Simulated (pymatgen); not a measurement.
# ZnCdS₂: X-ray and neutron lines compared

ZnCdS₂ in the tetragonal space group P4̄m2, a = 3.954 Å and c = 5.719 Å (computed by DFT). Both patterns were computed from this one structure by kinematic theory, for Cu Kα radiation (1.5418 Å) and neutrons of 1 Å (nuclear scattering alone). The axis Q = 4π sin θ/λ doesn’t depend on the wavelength, so lines of the same planes stand at the same place.

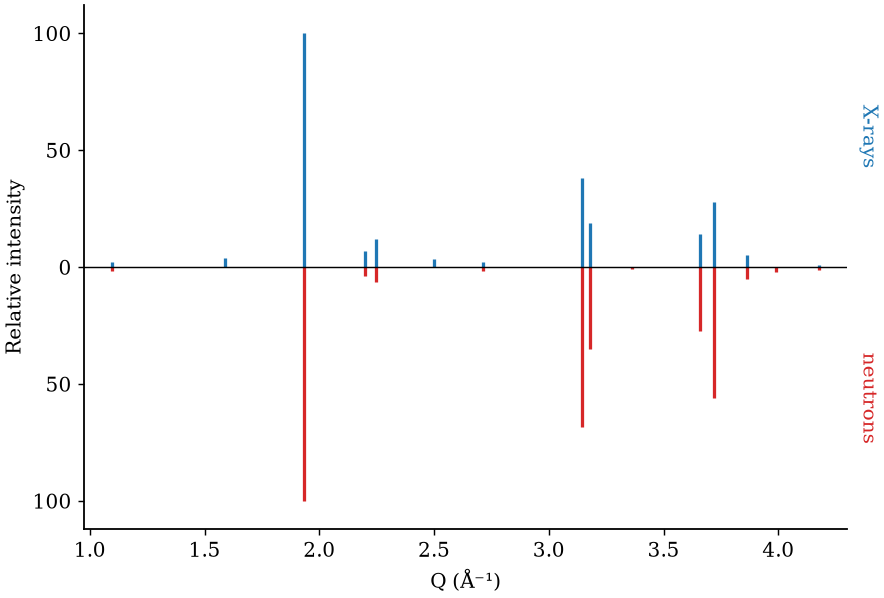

(101), at d = 3.253 Å, is the strongest line with both in the range shown. (112) goes from 38 % with X-rays to 69 % with neutrons. X-rays scatter from electrons, so Cd with 48 of them outweighs S with 16, and the atoms' scattering falls off towards high Q. Neutrons scatter from nuclei, without such a fall-off, and with scattering lengths that have nothing to do with the number of electrons: 4.9 fm for Cd, 5.7 fm for Zn and 2.8 fm for S. Both patterns are scaled to their strongest line in the range shown; lines under about 1 % are missing. The structure is taken as given: this run doesn't tell whether it is the form that the compound takes at room conditions.

What the underlying runs cost (pymatgen, ZnCdS2), all on 1 thread of Arm Neoverse N1, shared host:

| run | wall time |
| --- | --- |
| X-ray powder pattern | 1.9 s |
| neutron powder pattern | 1.9 s |
